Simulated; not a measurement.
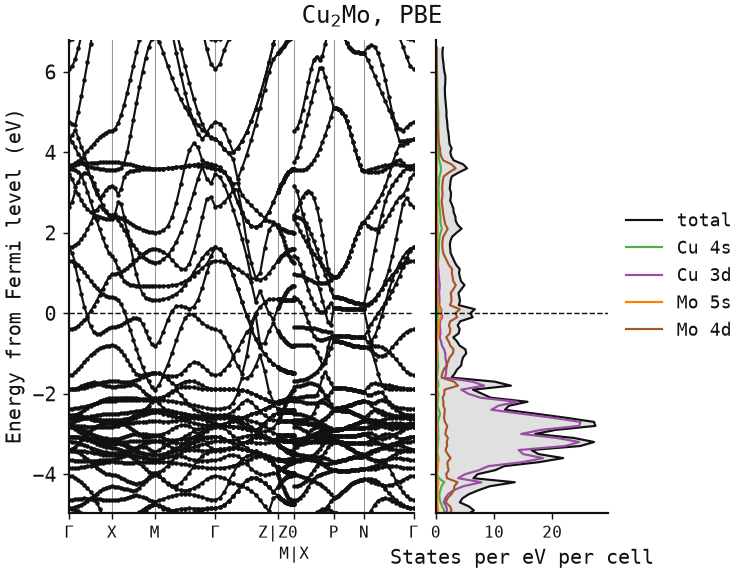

Band structure and density of states. Energies are counted from the Fermi level. The partial curves are projected on Löwdin-orthogonalised atomic shells; they sum to less than the total at higher energies, where shells without a projector contribute.

> What lattice type does the k path imply?

A body-centred tetragonal lattice: the path Γ–X–M–Γ–Z|Z0–M|X–P–N–Γ runs through the special points of its Brillouin zone.

Structure: Cu₂Mo, space group I4/mcm, 6 atoms in the cell.

Computed with an electronic-structure code: DFT PBE, scalar-relativistic, plane waves, PAW, no spin polarisation, 10×10×10 k mesh.

> Metal, semiconductor or insulator?

A metal: bands cross the Fermi level along this path.

> What carries the states at the Fermi level?

By projected weight, the states within 0.3 eV of the Fermi level are Mo 4d (65 %), Cu 3d (15 %) and Mo 5s (15 %).

> Which levels at P lie nearest to the Fermi level?

At P the nearest levels lie 0.58 eV below and 0.13 eV above the Fermi level.

> What is the density of states at the Fermi level?

The density of states at the Fermi level is about 5.4 per eV and cell (mean within 0.25 eV), or 0.9 per atom.

The structure is an invented one, so it need not be a known or stable phase.

Run time: the PBE single point behind this (6 atoms in its input) took 3.4 min of wall time on one thread of AMD EPYC 7R43 (Zen 3), with a peak memory of 0.91 GiB. The command was `dft run input.yaml --threads 1 --pin off --max-ram 2560MiB --backend cpu --events-out ev --progress --plain --runs-dir out`. The host was shared, and the program was a development build.
